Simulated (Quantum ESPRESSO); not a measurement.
# H₂: infrared and Raman lines

H₂, orthorhombic, space group Cmce (No. 64); a = 4.002 Å, b = 3.850 Å and c = 3.899 Å. The modes were computed with LDA in Quantum ESPRESSO (a plane-wave cutoff of 1007 eV and 8 × 8 × 6 k-points), at the computed lattice constants. Each line is drawn with a width of 12 cm⁻¹, chosen for the plot; the lines are those of transverse modes, and the longitudinal ones of polar modes lie higher.

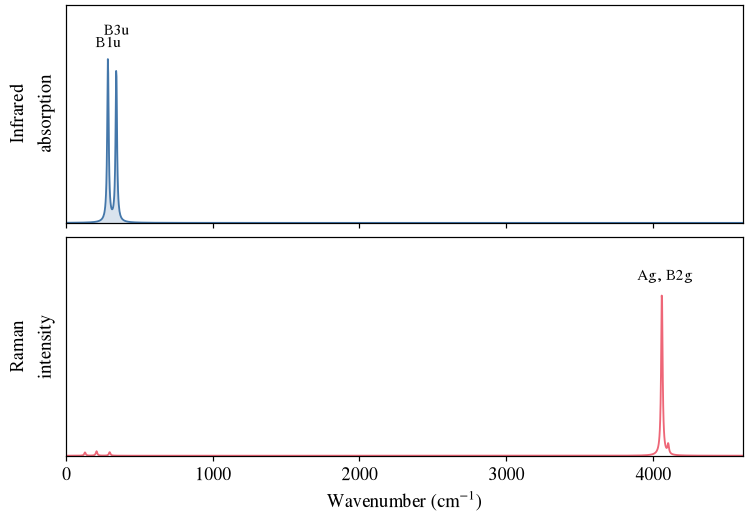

The primitive cell has four atoms, so there are 9 optical modes at the zone centre; they fall on nine frequencies. The strongest infrared line is the B1u one at 285.5 cm⁻¹. In the Raman spectrum the Ag mode at 4061.7 cm⁻¹ stands out. The crystal has a centre of inversion, so no mode shows in both spectra. The modes at 271 and 376 cm⁻¹ have next to no strength in either spectrum.

| frequency (cm⁻¹) | modes | symmetry | infrared (strongest = 100) | Raman (strongest = 100) |
| --- | --- | --- | --- | --- |
| 129.1 | 1 | B1g | 0 | 2.0 |
| 207.6 | 1 | Ag | 0 | 2.7 |
| 270.6 | 1 | Au | 0 | 0 |
| 285.5 | 1 | B1u | 100 | 0 |
| 297.1 | 1 | B3g | 0 | 2.2 |
| 342.4 | 1 | B3u | 94 | 0 |
| 376.5 | 1 | B2g | 0 | 0 |
| 4061.7 | 1 | Ag | 0 | 100 |
| 4105.0 | 1 | B2g | 0 | 5.8 |

The structure is taken as given: this run doesn't tell whether it is the form that the compound takes at room conditions.

Measured cost of this study's runs, whether or not they are used above (LDA, H, 4 atoms, k-mesh 8×8×6, cutoff 74 Ry), on shared hosts:

| program | run | hardware | wall time |
| --- | --- | --- | --- |
| Quantum ESPRESSO's pw.x | SCF | 2 MPI ranks of Intel Xeon Platinum 8375C at 2.90GHz (Ice Lake) | 4.7 s |
| Quantum ESPRESSO's ph.x | phonons by linear response | 2 MPI ranks of Intel Xeon Platinum 8375C at 2.90GHz (Ice Lake) | 2 min |
| Quantum ESPRESSO's dynmat.x | zone-centre modes, IR and Raman | 1 thread of Intel Xeon Platinum 8375C at 2.90GHz (Ice Lake) | 0.58 s |

Each time is that of one step. Some steps read the files of earlier runs, which need not all be listed here.

[This study's Quantum ESPRESSO runs used a patched development version (8.0dev).]
